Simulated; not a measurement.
# PH4 (doublet): one geometry, many settings at scale of all distances = 1.473

What do other methods and options give for PH4 (doublet) at this geometry, and how long do they take?

Method: the settings change from run to run; program: unnamed code, Gaussian basis.

20 further runs of the same task are left out: 3 for a known fault of the program, 13 that didn't finish, 4 set aside as unsound or not needed.

### 1 The geometry

The geometry derives from a PBE0/def2-TZVP stationary point (not a proven minimum). All distances are scaled together.

5 atoms, charge 0, spin multiplicity 2.

Atoms are counted from 1 here; the program's logs count them from 0.

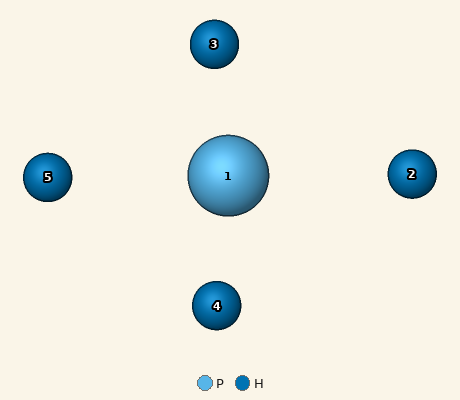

The structure; colours as in the key; atoms are numbered from 1 in the order of the file.

### 2 NEVPT2(3,2)/6-31G

Input file in.yaml:

```yaml
crystal:
  periodic: [false, false, false]
  atoms:
    - {symbol: P, position_ang: [0.067209, 0.000000, 0.000000]}
    - {symbol: H, position_ang: [0.238003, 0.000000, -2.231106]}
    - {symbol: H, position_ang: [-1.270654, 1.588245, 0.000000]}
    - {symbol: H, position_ang: [-1.270654, -1.588245, 0.000000]}
    - {symbol: H, position_ang: [0.238003, 0.000000, 2.231106]}
basis:
  gaussian: {orbitals: 6-31G}
magnetization: {spin_polarized: false, initial_magnetization: 1}
correlation: {method: sc_nevpt2, electrons: valence, active_space: {window: {electrons: 3, orbitals: 2}}}
```

On the command line:

```console
dft run in.yaml --threads 1 --pin off --events-out ev --progress --plain --max-ram 2393MiB
```

The log of the run:

```text
Functional definition: HF
  name "HF"
  cite "Fock, Z. Phys. 61, 126 (1930) doi:10.1007/BF01340294"
  parent pbe
  exchange = exact_x
  correlation = 0
268 factors; integrals over basis functions are off by at most 1.8e-4 eV
mean field evaluation 1: about -9323.5781 eV, gradient 4.6e0 eV
mean field evaluation 2: about -9323.5784 eV, gradient 4.6e0 eV
mean field evaluation 4: about -9323.7378 eV, gradient 6.2e-1 eV
mean field evaluation 8: about -9323.7411 eV, gradient 2.6e-2 eV
mean field evaluation 16: about -9323.7411 eV, gradient 1.2e-5 eV
mean field evaluation 32: about -9323.7400 eV, gradient 2.1e-1 eV
mean field -9324.19460603 eV, -342.6578316056 hartree, gradient 2.8e-6 eV, S^2 0.750000; 3 other end points of the search recorded, 0 dependent functions left out
reference -9323.74106912 eV, -342.6411644316 hartree; 10, 9 occupied and 11, 12 virtual orbitals, 268 factors
state -9324.19460603 eV, -342.6578316056 hartree
state -9324.19460603 eV, -342.6578316056 hartree; corrected -9327.00246247 eV, -342.7610184264 hartree
WARN: 1 active orbitals are nearly empty or full. The corrections depend on them more than the energy does, and are more stable in an active space without them
Total energy: -9327.00246247 eV, -342.7610184264 hartree
```

Wall time 0.42 s (1 thread of Arm Neoverse V1, shared host).

From the report: 2 determinants; active occupations 2.00, 1.00. The report marks this result as in doubt.

### 3 MP2 on ROHF/6-31G

in.yaml: that of step 2 with these lines changed.

```diff
@@ -11,2 +11,4 @@
 magnetization: {spin_polarized: false, initial_magnetization: 1}
-correlation: {method: sc_nevpt2, electrons: valence, active_space: {window: {electrons: 3, orbitals: 2}}}
+hamiltonian: {pseudopotentials: {relativity: none}}
+correlation: {method: mp2, electrons: outside_noble_gas}
+output: {forces: true}
```

The command is unchanged.

The log of the run:

```text
Functional definition: HF
  name "HF"
  cite "Fock, Z. Phys. 61, 126 (1930) doi:10.1007/BF01340294"
  parent pbe
  exchange = exact_x
  correlation = 0
268 factors; integrals over basis functions are off by at most 1.8e-4 eV
mean field evaluation 1: about -9323.5781 eV, gradient 4.6e0 eV
mean field evaluation 2: about -9323.5784 eV, gradient 4.6e0 eV
mean field evaluation 4: about -9323.7378 eV, gradient 6.2e-1 eV
mean field evaluation 8: about -9323.7411 eV, gradient 2.6e-2 eV
mean field evaluation 16: about -9323.7411 eV, gradient 1.2e-5 eV
mean field evaluation 32: about -9323.7400 eV, gradient 2.1e-1 eV
mean field -9324.19460603 eV, -342.6578316056 hartree, gradient 2.8e-6 eV, S^2 0.750000; 3 other end points of the search recorded, 0 dependent functions left out
mean field evaluation 64: about -9325.2295 eV, gradient 1.4e-1 eV
unrestricted determinant -9326.02980998 eV, -342.7252741067 hartree, S^2 2.3024
5 core orbitals not correlated: weight in the atoms' cores, before any rotation towards them, 1.000 or more for the frozen orbitals, at most 0.000 for the correlated occupied ones
reference -9324.19460603 eV, -342.6578316056 hartree; 5, 4 occupied and 11, 12 virtual orbitals, 268 factors
second order -2.86263495 eV of doubles, -0.04318550 eV of singles
the calculation of the forces begins
WARN: the results are in doubt because the forces break the atoms' symmetry
Total energy: -9327.10042648 eV, -342.7646185374 hartree
Atom 0 at     0.067209     0.000000     0.000000 Å, force    -3.210825    -0.000000    -2.605107 eV/Å
Atom 1 at     0.238003     0.000000    -2.231106 Å, force    -0.324448     0.000000     2.637757 eV/Å
Atom 2 at    -1.270654     1.588245     0.000000 Å, force     1.776305    -2.470025    -0.079627 eV/Å
Atom 3 at    -1.270654    -1.588245     0.000000 Å, force     1.776305     2.470025    -0.079627 eV/Å
Atom 4 at     0.238003     0.000000     2.231106 Å, force    -0.017337     0.000000     0.126604 eV/Å
Dipole moment:     0.002767     0.000000     0.058643 e Å
In doubt: the forces break the atoms' symmetry
```

It took 0.27 s on 1 thread of Arm Neoverse V1, shared host.

The program marks this result as in doubt; its last lines say why.

### 4 CASSCF(7,5)/def2-mTZVP

in.yaml: that of step 3 with these lines changed.

```diff
@@ -9,6 +9,4 @@
 basis:
-  gaussian: {orbitals: 6-31G}
+  gaussian: {orbitals: def2-mTZVP}
 magnetization: {spin_polarized: false, initial_magnetization: 1}
-hamiltonian: {pseudopotentials: {relativity: none}}
-correlation: {method: mp2, electrons: outside_noble_gas}
-output: {forces: true}
+correlation: {active_space: {window: {electrons: 7, orbitals: 5}}}
```

The command is unchanged.

The log of the run:

```text
Functional definition: HF
  name "HF"
  cite "Fock, Z. Phys. 61, 126 (1930) doi:10.1007/BF01340294"
  parent pbe
  exchange = exact_x
  correlation = 0
321 factors; integrals over basis functions are off by at most 3.8e-4 eV
mean field evaluation 1: about -9324.4482 eV, gradient 6.7e0 eV
mean field evaluation 2: about -9324.4486 eV, gradient 6.7e0 eV
mean field evaluation 4: about -9324.7732 eV, gradient 1.1e0 eV
mean field evaluation 8: about -9324.7807 eV, gradient 4.4e-4 eV
mean field evaluation 16: about -9324.7807 eV, gradient 2.1e-5 eV
mean field evaluation 32: about -9324.4482 eV, gradient 6.7e0 eV
mean field -9325.23303547 eV, -342.6959931835 hartree, gradient 1.2e-6 eV, S^2 0.750000; 3 other end points of the search recorded, 0 dependent functions left out
reference -9325.23303547 eV, -342.6959931835 hartree; 10, 9 occupied and 24, 25 virtual orbitals, 321 factors
state -9326.86427491 eV, -342.7559401272 hartree
Total energy: -9326.86427491 eV, -342.7559401272 hartree
```

Run time: 0.57 s. Hardware: 1 thread of Arm Neoverse V1, shared host.

From the report: 50 determinants; active occupations 2.00, 2.00, 1.80, 1.00, 0.21.

### 5 NEVPT2(1,2)/cc-pVDZ

in.yaml: that of step 4 with these lines changed.

```diff
@@ -9,4 +9,4 @@
 basis:
-  gaussian: {orbitals: def2-mTZVP}
+  gaussian: {orbitals: cc-pVDZ}
 magnetization: {spin_polarized: false, initial_magnetization: 1}
-correlation: {active_space: {window: {electrons: 7, orbitals: 5}}}
+correlation: {method: sc_nevpt2, electrons: outside_noble_gas, active_space: {window: {electrons: 1, orbitals: 2}}}
```

Same command.

The log of the run:

```text
Functional definition: HF
  name "HF"
  cite "Fock, Z. Phys. 61, 126 (1930) doi:10.1007/BF01340294"
  parent pbe
  exchange = exact_x
  correlation = 0
368 factors; integrals over basis functions are off by at most 1.7e-3 eV
mean field evaluation 1: about -9324.6712 eV, gradient 7.1e0 eV
mean field evaluation 2: about -9324.7003 eV, gradient 7.0e0 eV
mean field evaluation 4: about -9325.0168 eV, gradient 1.1e0 eV
mean field evaluation 8: about -9325.0247 eV, gradient 6.3e-4 eV
mean field evaluation 16: about -9325.0247 eV, gradient 7.2e-5 eV
mean field evaluation 32: about -9325.4648 eV, gradient 1.4e-4 eV
mean field -9325.46481363 eV, -342.7045108737 hartree, gradient 1.8e-6 eV, S^2 0.750000; 2 other end points of the search recorded, 0 dependent functions left out
reference -9325.02466792 eV, -342.6883358173 hartree; 10, 9 occupied and 28, 29 virtual orbitals, 368 factors
state -9325.46481363 eV, -342.7045108737 hartree
state -9325.46481363 eV, -342.7045108737 hartree; corrected -9329.87713850 eV, -342.8666608219 hartree
WARN: 1 active orbitals are nearly empty or full. The corrections depend on them more than the energy does, and are more stable in an active space without them
Total energy: -9329.87713850 eV, -342.8666608219 hartree
```

Wall time 1.1 s (1 thread of Arm Neoverse V1, shared host).

From the report: 2 determinants; active occupations 1.00, 0.00. The report marks this result as in doubt.

### 6 MRCISD+Q(5,3)/6-31G

in.yaml: that of step 5 with these lines changed.

```diff
@@ -9,4 +9,4 @@
 basis:
-  gaussian: {orbitals: cc-pVDZ}
+  gaussian: {orbitals: 6-31G, fitting: {mean_field: def2-universal-jkfit}}
 magnetization: {spin_polarized: false, initial_magnetization: 1}
-correlation: {method: sc_nevpt2, electrons: outside_noble_gas, active_space: {window: {electrons: 1, orbitals: 2}}}
+correlation: {method: fic_mrcisd_q, electrons: valence, active_space: {window: {electrons: 5, orbitals: 3}}}
```

Launched as before.

The log of the run:

```text
Functional definition: HF
  name "HF"
  cite "Fock, Z. Phys. 61, 126 (1930) doi:10.1007/BF01340294"
  parent pbe
  exchange = exact_x
  correlation = 0
200 factors; integrals over basis functions are off by at most 1.6e-1 eV
mean field evaluation 1: about -9323.5821 eV, gradient 4.6e0 eV
mean field evaluation 2: about -9323.7232 eV, gradient 1.9e0 eV
mean field evaluation 4: about -9323.7452 eV, gradient 1.1e-1 eV
mean field evaluation 8: about -9323.7453 eV, gradient 1.1e-3 eV
mean field evaluation 16: about -9323.6397 eV, gradient 4.7e0 eV
mean field evaluation 32: about -9323.7231 eV, gradient 1.9e0 eV
mean field -9324.19844616 eV, -342.6579727278 hartree, gradient 1.6e-6 eV, S^2 0.750000; 3 other end points of the search recorded, 0 dependent functions left out
reference -9323.74531233 eV, -342.6413203666 hartree; 10, 9 occupied and 11, 12 virtual orbitals, 200 factors
state -9324.19844616 eV, -342.6579727278 hartree
contracted CI cycle   1: correlation 0.00000000 eV, 0.0000000000 hartree, residual 1.03e1 eV
contracted CI cycle   2: correlation -3.37743414 eV, -0.1241184152 hartree, residual 3.28e0 eV
contracted CI cycle   3: correlation -3.82227415 eV, -0.1404659843 hartree, residual 1.16e0 eV
contracted CI cycle   4: correlation -3.86682630 eV, -0.1421032456 hartree, residual 4.38e-1 eV
contracted CI cycle   5: correlation -3.87467743 eV, -0.1423917691 hartree, residual 1.79e-1 eV
contracted CI cycle   6: correlation -3.87583839 eV, -0.1424344335 hartree, residual 7.97e-2 eV
contracted CI cycle   7: correlation -3.87604139 eV, -0.1424418937 hartree, residual 4.13e-2 eV
contracted CI cycle   8: correlation -3.87609396 eV, -0.1424438256 hartree, residual 1.87e-2 eV
contracted CI cycle   9: correlation -3.87610437 eV, -0.1424442081 hartree, residual 6.46e-3 eV
contracted CI cycle  10: correlation -3.87610568 eV, -0.1424442566 hartree, residual 2.48e-3 eV
contracted CI cycle  11: correlation -3.87610590 eV, -0.1424442645 hartree, residual 9.89e-4 eV
contracted CI cycle  12: correlation -3.87610593 eV, -0.1424442656 hartree, residual 4.05e-4 eV
state -9324.19844616 eV, -342.6579727278 hartree; corrected -9328.92603469 eV, -342.8317084016 hartree
WARN: 2 active orbitals are nearly empty or full. The corrections depend on them more than the energy does, and are more stable in an active space without them
Total energy: -9328.92603469 eV, -342.8317084016 hartree
```

It took 0.51 s on 1 thread of Arm Neoverse V1, shared host.

From the report: 3 determinants; active occupations 2.00, 2.00, 1.00. The report marks this result as in doubt.

### 7 CCSDT(Q)/B on ROHF/6-31G

in.yaml: that of step 6 with these lines changed.

```diff
@@ -9,4 +9,5 @@
 basis:
-  gaussian: {orbitals: 6-31G, fitting: {mean_field: def2-universal-jkfit}}
+  gaussian: {orbitals: 6-31G}
 magnetization: {spin_polarized: false, initial_magnetization: 1}
-correlation: {method: fic_mrcisd_q, electrons: valence, active_space: {window: {electrons: 5, orbitals: 3}}}
+correlation: {method: ccsdt_q_b, electrons: valence}
+output: {forces: true}
```

The command is unchanged.

The log of the run:

```text
Functional definition: HF
  name "HF"
  cite "Fock, Z. Phys. 61, 126 (1930) doi:10.1007/BF01340294"
  parent pbe
  exchange = exact_x
  correlation = 0
452 factors; integrals over basis functions are off by at most 9.4e-8 eV
mean field evaluation 1: about -9323.5781 eV, gradient 4.6e0 eV
mean field evaluation 2: about -9323.5786 eV, gradient 4.6e0 eV
mean field evaluation 4: about -9323.7379 eV, gradient 6.2e-1 eV
mean field evaluation 8: about -9323.7412 eV, gradient 2.6e-2 eV
mean field evaluation 16: about -9323.7412 eV, gradient 2.3e-5 eV
mean field evaluation 32: about -9323.7377 eV, gradient 6.2e-1 eV
mean field evaluation 64: about -9308.2363 eV, gradient 1.6e1 eV
mean field evaluation 96: about -9308.0799 eV, gradient 8.8e-2 eV
mean field -9324.19475698 eV, -342.6578371528 hartree, gradient 2.9e-6 eV, S^2 0.750000; 3 other end points of the search recorded, 0 dependent functions left out
mean field evaluation 128: about -9324.7668 eV, gradient 3.1e0 eV
mean field evaluation 160: about -9326.0299 eV, gradient 1.0e-4 eV
mean field evaluation 192: about -9325.2343 eV, gradient 2.5e-1 eV
mean field evaluation 224: about -9325.5808 eV, gradient 3.4e-6 eV
determinant -9324.19475698 eV, -342.6578371528 hartree, with singles and doubles -9328.83628682 eV, -342.8284102283 hartree
determinant -9323.74123162 eV, -342.6411704031 hartree, with singles and doubles -9328.88495007 eV, -342.8301985696 hartree
determinant -9324.19475698 eV, -342.6578371528 hartree, with singles and doubles -9328.88218694 eV, -342.8300970266 hartree
determinant -9323.74123162 eV, -342.6411704031 hartree, with singles and doubles -9328.88935936 eV, -342.8303606081 hartree
unrestricted determinant -9326.02990969 eV, -342.7252777712 hartree, S^2 2.3024
5 core orbitals not correlated: weight in the atoms' cores, before any rotation towards them, 1.000 or more for the frozen orbitals, at most 0.000 for the correlated occupied ones
reference -9323.74123162 eV, -342.6411704031 hartree; 5, 4 occupied and 11, 12 virtual orbitals, 452 factors
second order -3.11412970 eV of doubles, -0.39311831 eV of singles
cycle   1  -4.29549511 eV  change   -8.6e-1 eV  update   1.3e-1
cycle   2  -5.17364264 eV  change   -8.8e-1 eV  update   7.2e-2
cycle   3  -5.21397360 eV  change   -4.0e-2 eV  update   2.2e-2
cycle   4  -5.25288152 eV  change   -3.9e-2 eV  update   1.3e-2
cycle   5  -5.27048266 eV  change   -1.8e-2 eV  update   6.6e-3
cycle   6  -5.27167358 eV  change   -1.2e-3 eV  update   3.2e-3
cycle   7  -5.27265002 eV  change   -9.8e-4 eV  update   1.9e-3
cycle   8  -5.27600518 eV  change   -3.4e-3 eV  update   1.2e-3
cycle   9  -5.27526335 eV  change    7.4e-4 eV  update   8.0e-4
cycle  10  -5.27549698 eV  change   -2.3e-4 eV  update   4.9e-4
cycle  11  -5.27520953 eV  change    2.9e-4 eV  update   3.4e-4
cycle  12  -5.27541137 eV  change   -2.0e-4 eV  update   2.0e-4
cycle  13  -5.27542031 eV  change   -8.9e-6 eV  update   9.8e-5
cycle  14  -5.27538224 eV  change    3.8e-5 eV  update   4.9e-5
cycle  15  -5.27535108 eV  change    3.1e-5 eV  update   2.5e-5
cycle  16  -5.27535083 eV  change    2.5e-7 eV  update   1.4e-5
cycle  17  -5.27536436 eV  change   -1.4e-5 eV  update   7.8e-6
cycle  18  -5.27536305 eV  change    1.3e-6 eV  update   3.9e-6
cycle  19  -5.27535935 eV  change    3.7e-6 eV  update   2.2e-6
cycle  20  -5.27535350 eV  change    5.9e-6 eV  update   1.5e-6
cycle  21  -5.27535189 eV  change    1.6e-6 eV  update   8.6e-7
cycle  22  -5.27535230 eV  change   -4.1e-7 eV  update   4.7e-7
perturbative correction -0.00286953 eV, -0.0001054534 hartree
WARN: these amplitudes may be one of several solutions (largest doubles amplitude 0.26, level shift 0.43 eV)
the calculation of the forces begins
Total energy: -9329.01945345 eV, -342.8351414778 hartree
Atom 0 at     0.067209     0.000000     0.000000 Å, force    -2.493825    -0.000000    -0.000001 eV/Å
Atom 1 at     0.238003     0.000000    -2.231106 Å, force    -0.129743    -0.000000     1.024686 eV/Å
Atom 2 at    -1.270654     1.588245     0.000000 Å, force     1.376655    -1.904678    -0.000000 eV/Å
Atom 3 at    -1.270654    -1.588245     0.000000 Å, force     1.376655     1.904679    -0.000000 eV/Å
Atom 4 at     0.238003     0.000000     2.231106 Å, force    -0.129743    -0.000000    -1.024685 eV/Å
Dipole moment:     0.004151    -0.000000     0.000000 e Å
```

It took 12 s on 1 thread of Arm Neoverse V1, shared host.

From the report: correlation -5.2782 eV; T1 0.053; largest double amplitude 0.26. The report flags that the cluster equations may have other roots.

### 8 All runs side by side

Where basis and cores are those of an earlier FCI/6-31G run (-9329.0154 eV), and the state is the same kind, the miss against it is given. † marks a result that the program doubts.

```csv
level,correlated,functions,energy (eV),from FCI (meV),time
"NEVPT2(3,2)/6-31G †",valence,21,-9327.0025,,0.42 s
MP2 on ROHF/6-31G †,outside noble gas,21,-9327.1004,,0.27 s
"CASSCF(7,5)/def2-mTZVP",,34,-9326.8643,,0.57 s
"NEVPT2(1,2)/cc-pVDZ †",outside noble gas,38,-9329.8771,,1.1 s
"MRCISD+Q(5,3)/6-31G †",valence,21,-9328.9260,,0.51 s
CCSDT(Q)/B on ROHF/6-31G †,valence,21,-9329.0195,-4.1,12 s
```

### 9 Outcome

| quantity | value |
| --- | --- |
| runs | 6 |
| quickest | MP2 on ROHF/6-31G †, 0.27 s |
| slowest | CCSDT(Q)/B on ROHF/6-31G †, 12 s |

What this shows: Total energies in different bases, with other cores or another treatment of relativity can't be set against each other. CCSDT(Q)/B on ROHF/6-31G † took 43 times as long as MP2 on ROHF/6-31G †; the jobs differ in more than the method.
